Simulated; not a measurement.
# KCl (Fm-3m): H_Cl, q = −1, part 2 of 2

Wanted: the geometry of H_Cl at charge −1 in KCl (Fm-3m), and the states that it brings. We take a cell of 54 host atoms with 1 Cl taken out and 1 H put in.

Plane-wave PAW DFT, PBEsol; relaxation and single points of a defect supercell at fixed charge in a uniform background.

So far: The structure; Geometry, PBEsol.

## 3. Single point

Level of this step: plane-wave PAW DFT, PBEsol; single point of a charged defect supercell on the structure relaxed with PBEsol.

Defect states can disperse in a cell of this size, so the energy is taken again at a 2×2×2 shifted mesh, on the relaxed structure. This run also reports how far each state near the gap is spread, and the spin density at the nuclei.

The sampling is now a 2×2×2 shifted mesh.

qm1_M1.point/input.yaml reads:

```yaml
crystal:
  checkpoint: "../qm1_M1.relax.run"
  host: checkpoint
total_charge: -1
basis:
  ecutwfc: 420
  xc_grid: 2
hamiltonian:
  xc: pbesol
kpoints:
  mp_grid: { grid: [2, 2, 2], shift: [0.5, 0.5, 0.5] }
magnetization:
  spin_polarized: true
  initial_magnetization: 1
  spin_locking: { lock_magnetization: hard }
scf:
  occupations: { method: fermi_dirac, width: 0.01 }
  max_iter: 80
output:
  forces: true
  eigenvalues: true
  charged_corrections:
    epsilon: 2.38
    static_epsilon: 5.25
    defect_position: [0.5, 0.5, 0.5]
  eigenstates: { localisation: true }
  populations: true
  efg: {}
  band_densities: [{ bands: [v1, v1] }, { bands: [c1, c1] }]
  write_density: true
  write_potential: true
  volumetric_format: npy
  elf: true
checkpoint:
  read: "../qm1_M1.relax.run"
  write: "../qm1_M1.point.run"
  compress: false
  write_wavefunctions: false
  write_every: 100000
```

Launch:

```console
$ dft run input.yaml --threads 4 --pin off --max-ram 14131MiB --backend cpu --events-out ev --progress --plain --runs-dir out
```

Numbers of over 12 decimals in the logs are rounded to 6 here.

The log of the run:

```text
[...]
crystal.checkpoint: the structure is that of <dir>, a `relax` run, at its step 3: its result, under pbesol at a charge of -1 e; 54 atoms read, 0 with a starting moment; crystal.structure_sha256 for this input is
[...]
Crystal: 54 atoms, lattice volume = 1642.389 Å³
Basis set: ecut = 420 eV, 32143 PW (Γ), exchange–correlation on 180×180×180 points (8 copies of the dense FFT grid, shifted against one another)
Bands: 268, of which v1, the nominal top of the filled ones, is band 214 counted from 1 (213 counted from 0)
Symmetry: 1 space group operations
[...]
k-points: 4 of 8 (time reversal used)
[...]
Stability of the state it starts from, as read at its close in the collinear treatment: not read negative (Ritz values of 1 − χ₀K, real part plus size of imaginary part, from 1.0 to 1.8, by its mixing steps under no symmetry); [...]
Starting moments: Σ|m| = 1 μB on 54 of 54 sites; this step starts from the density that it was given
[...]
iter 1 solved again at ethr=7.57e-7 eV; its pass at ethr=3.10e-3 eV (dr2=3.23e-3 eV) is discarded
[...]
SCF iter   7: F=-68624.828925 eV  HF=-68624.828925 eV  |F-HF|=1.69e-9  |Δ(HF+E_count)|=   5.05e-8  Δρ=1.45e-7 (↑1.31e-7 ↓1.45e-7)  dr2=1.85e-9  dr2_m=5.49e-11  M=1.000 μB ∫|m|=1.026 μB  ethr=8.75e-12  ⟨swp⟩=8.4  Hψ=10715  notcnv=0
SCF 1 converged in 7 iterations: F = -68624.828925 eV  dr2 = 1.85e-9
[...]
SCF converged after 7 iterations
[...]
Magnetization: 1.0000 μB (214.0000 up, 213.0000 down)
Absolute magnetization: 1.0268 μB (∫|ρ↑−ρ↓|, with the PAW one-centre terms)
[...]
Per-site moments (μB) at R_I (Å): [(0.00668488, 1.300037), (0.00277957, 1.285252), (0.00559429, 1.286001), [... 51 left out ...]
Free energy (F): -68624.828925 eV
[...]
Internal energy: -68624.828925 eV  (E = F + TS)
E sigma→0 (E₀):  -68624.828925 eV
Fermi energy:    6.287914 (↑ 6.605092, ↓ 4.379180) eV
[...]
--- Forces (eV/Å), atoms counted from 1 ---
  atom   1  K      0.00328452     0.00451519    -0.00014440
  atom   2  Cl    -0.00132536     0.00475721     0.00019707
  [... 7 atoms left out ...]
  atom  10  Cl    -0.00915764    -0.01251524    -0.01389565
  [... 1 atom left out ...]
  atom  12  Cl     0.00907508    -0.00061036    -0.00133508
  [... 13 atoms left out ...]
  atom  26  Cl    -0.00837330    -0.01198492    -0.01087174
  [... 1 atom left out ...]
  atom  28  H     -0.00188339    -0.00055525     0.00273161
  atom  29  K      0.00820379     0.00918215     0.01002468
  [... 3 atoms left out ...]
  atom  33  K      0.00512729     0.01523943     0.01037006
  [... 1 atom left out ...]
  atom  35  K     -0.01677295    -0.01001803    -0.01597408
  [... 9 atoms left out ...]
  atom  45  K      0.01683136     0.00882496     0.00880540
  [... 1 atom left out ...]
  atom  47  K     -0.00969260    -0.01379588    -0.01259155
  [... 3 atoms left out ...]
  atom  51  K     -0.01057651    -0.01037992    -0.01331566
  [... 3 atoms left out ...]
  max |Σ_I F_I| component: 1.73e-6 eV/Å
--- PAW observables at the nuclei: V_zz in 10²¹ V/m², potentials from the cell's mean, atoms counted from 1 ---
  [... 18 lines on atoms farther from the defect left out ...]
  atom  10  Cl V_zz =    +0.315041   η = 0.8708   by run symmetry: allowed
            electrostatic potential = -1772.709343 V   contact ρ = 24016.338727 e/Å³   contact ρ_s (e/Å³): all electrons +0.448126, valence +0.442202
  [... 2 lines on atoms farther from the defect left out ...]
  atom  12  Cl V_zz =    +0.277275   η = 0.8130   by run symmetry: allowed
[...]
atom  26  Cl V_zz =    +0.316059   η = 0.8237   by run symmetry: allowed
[...]
atom  28  H  V_zz =    +0.003948   η = 0.1541   by run symmetry: allowed
[...]
atom  29  K  V_zz =    +0.429939   η = 0.1263   by run symmetry: allowed
[...]
atom  33  K  V_zz =    +0.440371   η = 0.1327   by run symmetry: allowed
[...]
atom  35  K  V_zz =    +0.415506   η = 0.1254   by run symmetry: allowed
[...]
atom  45  K  V_zz =    +0.445642   η = 0.1290   by run symmetry: allowed
[...]
atom  47  K  V_zz =    +0.417758   η = 0.1605   by run symmetry: allowed
[...]
atom  51  K  V_zz =    +0.458222   η = 0.1093   by run symmetry: allowed
[...]
--- Charged-cell corrections in eV (Makov–Payne, q = -1.000 e, ε = 2.380 of the electrons, 5.250 with the ions) ---
[...]
E_corr1          = +0.740558  (monopole, q²α_M/2εL)
  F Makov-Payne    = n/a  (the rows are of the electrons' constant alone; dft place-levels tells what screens the charge)
[...]
--- Band table (eV; the first three rows and the last of 8) ---
[...]
[... further k-points left out ...]
--- Löwdin populations: 54 sites ---
  site symbol       q [e]    m [muB]
     0      K      8.2812     0.0415
     1     Cl      7.7050     0.0061
  [... 7 atoms left out ...]
     9     Cl      7.7056     0.0051
  [... 1 atom left out ...]
    11     Cl      7.7056     0.0055
  [... 13 atoms left out ...]
    25     Cl      7.7055     0.0051
  [... 1 atom left out ...]
    27      H      1.5655     0.0104
    28      K      8.2882     0.0215
  [... 3 atoms left out ...]
    32      K      8.2881     0.0218
  [... 1 atom left out ...]
    34      K      8.2881     0.0217
  [... 9 atoms left out ...]
    44      K      8.2880     0.0220
  [... 1 atom left out ...]
    46      K      8.2883     0.0218
  [... 3 atoms left out ...]
    50      K      8.2883     0.0221
  [... 3 atoms left out ...]
  spilling = 0.003837 (of n_electrons = 427.000000)
--- Band densities, each state counted as filled ---
  window                                       electrons  max residual (eV)  cut levels
  bands: [v1, v1]                    1.000000 + 1.000000             3.8e-4           0
  bands: [c1, c1]                    1.000000 + 1.000000             1.5e-4           0
```

Wall time 5.9 min (4 threads of Arm Neoverse V1, shared host); peak memory 8 GiB.

Under PBEsol at a 2×2×2 shifted mesh the largest force component on this structure is 0.02 eV/Å.

From eigenstates.tsv, first k-point; energies on the run's zero. The participation number counts the atoms that a state is spread over, of 54; bands count from 0.

```tsv
spin	band	energy (eV)	occupation	participation	largest share on	share
down	207	0.658	1.00	20.1	Cl6	0.09
down	208	0.658	1.00	19.9	Cl14	0.10
down	209	0.722	1.00	26.2	Cl6	0.05
down	210	0.789	1.00	27.1	Cl14	0.05
down	211	0.790	1.00	27.0	Cl6	0.05
down	212	2.592	1.00	1.4	H28	0.83
down	213	6.147	0.00	53.0	K1	0.02
down	214	7.128	0.00	47.9	H28	0.05
down	215	7.385	0.00	22.3	H28	0.13
down	216	7.387	0.00	22.4	H28	0.13
down	217	7.453	0.00	52.7	K1	0.02
up	208	0.652	1.00	19.9	Cl14	0.10
up	209	0.716	1.00	26.3	Cl6	0.05
up	210	0.784	1.00	27.1	Cl14	0.05
up	211	0.784	1.00	27.0	Cl6	0.05
up	212	2.563	1.00	1.5	H28	0.83
up	213	6.079	1.00	53.0	K1	0.02
up	214	7.068	0.00	49.3	H28	0.05
up	215	7.322	0.00	22.5	H28	0.13
up	216	7.323	0.00	22.6	H28	0.13
up	217	7.390	0.00	52.7	K1	0.02
up	218	7.441	0.00	52.3	K39	0.02
```

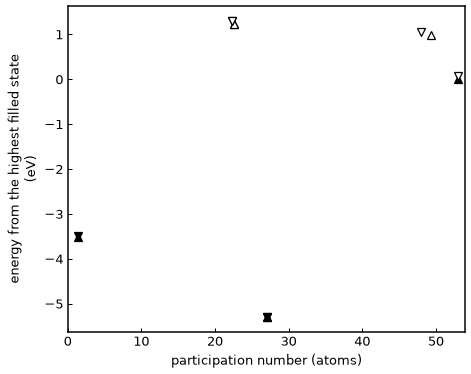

States next to the filling edge at the first k-point: energy against spread. Filled marks are occupied, open marks empty; triangles up and down are the spins.

Valence electrons by atom (Löwdin), nearest atoms first, with the excess over far atoms of the same element, which can also hold differences between inequivalent host sites (the log counts sites from 0):

```tsv
atom	distance from the centre (Å)	electrons	excess
H28	0.01	1.565	-
K29	3.02	8.288	0.015
K33	3.02	8.288	0.015
K35	3.03	8.288	0.015
K45	3.03	8.288	0.015
K47	3.03	8.288	0.015
K51	3.03	8.288	0.015
Cl10	4.38	7.706	0.001
```

The atoms' spheres hold 0.21 of the 1 μB, none over 0.01 μB.

Isotropic hyperfine couplings from the contact spin densities (Fermi contact term with core polarisation, no dipolar part), the largest:

```tsv
atom	isotope	distance from the centre (Å)	contact spin density (e/Å³)	A (MHz)
Cl54	35Cl	7.64	0.640	41.6
Cl2	35Cl	7.65	0.637	41.4
Cl50	35Cl	6.22	0.614	39.9
Cl38	35Cl	6.21	0.611	39.7
Cl42	35Cl	6.21	0.611	39.7
Cl18	35Cl	6.21	0.609	39.6
Cl14	35Cl	6.20	0.609	39.6
Cl6	35Cl	6.20	0.607	39.4
Cl52	35Cl	7.64	0.579	37.6
Cl4	35Cl	7.64	0.578	37.6
```

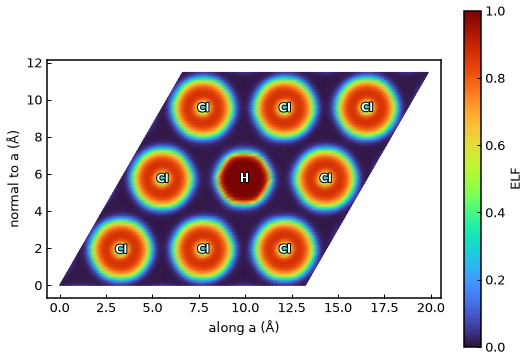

ELF in the ac plane at fractional y = 0.500, through the centre, with atoms of Cl and H within 0.45 Å of it. It is the smooth field of the valence electrons, not physical close to the nuclei.

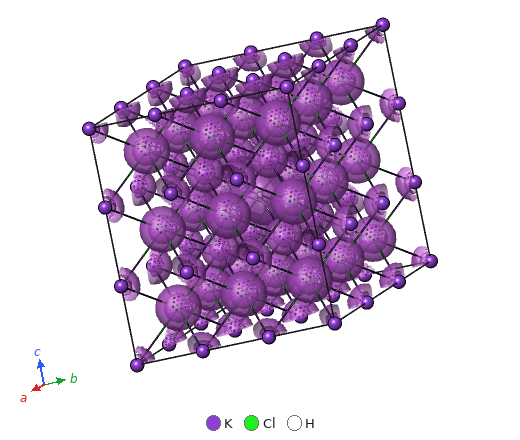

Surface of ELF = 0.85. Bonds to atoms that aren't drawn are left out.

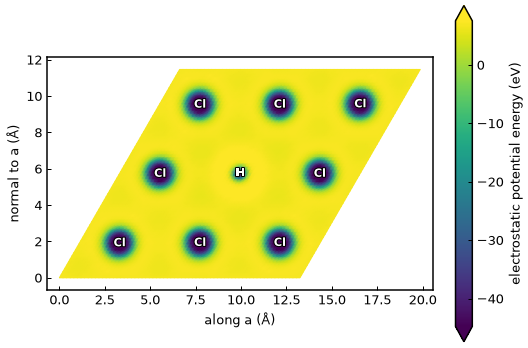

Electrostatic potential energy in the ac plane at fractional y = 0.500, through the centre, with atoms of Cl and H within 0.45 Å of it. With pseudopotentials it is smooth inside the atoms' cores, unlike the true potential.

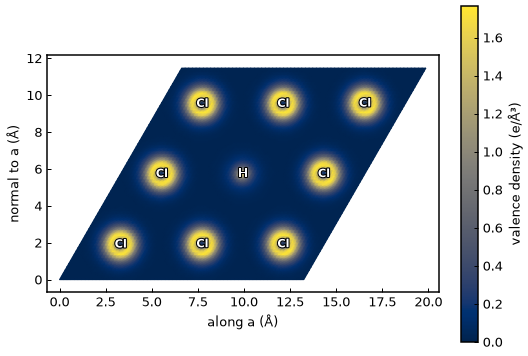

Valence density in the ac plane at fractional y = 0.500, through the centre, with atoms of Cl and H within 0.45 Å of it. It is the smooth field of the valence electrons, not physical close to the nuclei.

From the caveats of place-levels on the PBEsol run of this state at a 2×2×2 shifted mesh, each cut to its opening words:

- charge −1 (1 μB): it parts from the run at its places by a charge that spreads by about 4.3 Å along one vector (1.9 Å or more is wide), by its potential at epsilon 2.38, taken [...]
- charge −1 (1 μB): a band-filling correction moves a carrier to the host's band edge, which changes its energy by -0.640 eV
- charge −1 (1 μB): its alignment with the host at atomic sites is doubtful: the cell is too small to show whether the defect's potential has decayed: take a larger one
- charge −1 (1 μB): its moments are held at its close (magnetization.spin_locking), by a field of 0.141 eV a Bohr magneton, and its energy and levels are of the state that this [...]

## 4. Results

| Quantity | Value |
| --- | --- |
| charge | −1 |
| total moment | 1.00 μB, locked in the input |
| energy gained in the first finished relaxation of this state as set up | 0.17 eV, from the randomly displaced start |
| largest displacement from the ideal sites | 0.10 Å |
| neighbours of H28 | K 3.02, K 3.02, K 3.02, K 3.03, K 3.03, K 3.03 Å |
| move of H28 off its site | 0.01 Å |
| states at the filling edge | highest filled above lowest empty |

In words: At charge −1 the cell relaxes by 0.17 eV from its start (a figure that depends in part on that start) in its first finished relaxation; after the last one (PBEsol) atoms stand up to 0.10 Å from the ideal sites. place-levels (PBEsol) holds charge −1 at 1 μB, and puts (0/−1) at 5.16 eV (with band filling) above the valence top, with a gap of 5.10 eV. The energy fell by 0.173 eV from the randomly displaced start; against the sites as typed, K29 ends farthest off, by 0.10 Å, once the mean shift is taken out. Against a neutral run at the same places, place-levels reads the difference in charge as wide (4.29 Å where it is widest against the cell, wide from 1.87 Å); the carrier so read can be that of either run. Under PBEsol at a 2×2×2 shifted mesh, the highest filled level lies above the lowest empty one, over k-points or spin channels, under a smearing of 0.01 eV. Under PBEsol at a 2×2×2 shifted mesh, the place-levels run that reads this state adds a band-filling term of -0.64 eV, which it does where it finds carriers beyond a band edge of the host. Under PBEsol the spin or a carrier reads as spread out; as far as it is, those hyperfine couplings shrink as the cell grows and aren't those of a centre alone. Limits: PBEsol makes the gap too small and tends to spread out bound carriers.

[Logs are printed without paths, hosts, clocks, repeated set-up lines and the standing remarks that a program may print on its own settings, such as how far it seeks lower states.]

[Hosts, paths, dates, database ids (printed as entryN), source tags and the programs' standing remarks are cut or masked in the printed files.]

[A defect's name tells the site on which it was built; relaxed atoms can leave that site.]

[For some hosts the program warned that the k-mesh of the response run may be too coarse for force constants and the static dielectric constant; such warnings are not shown here.]
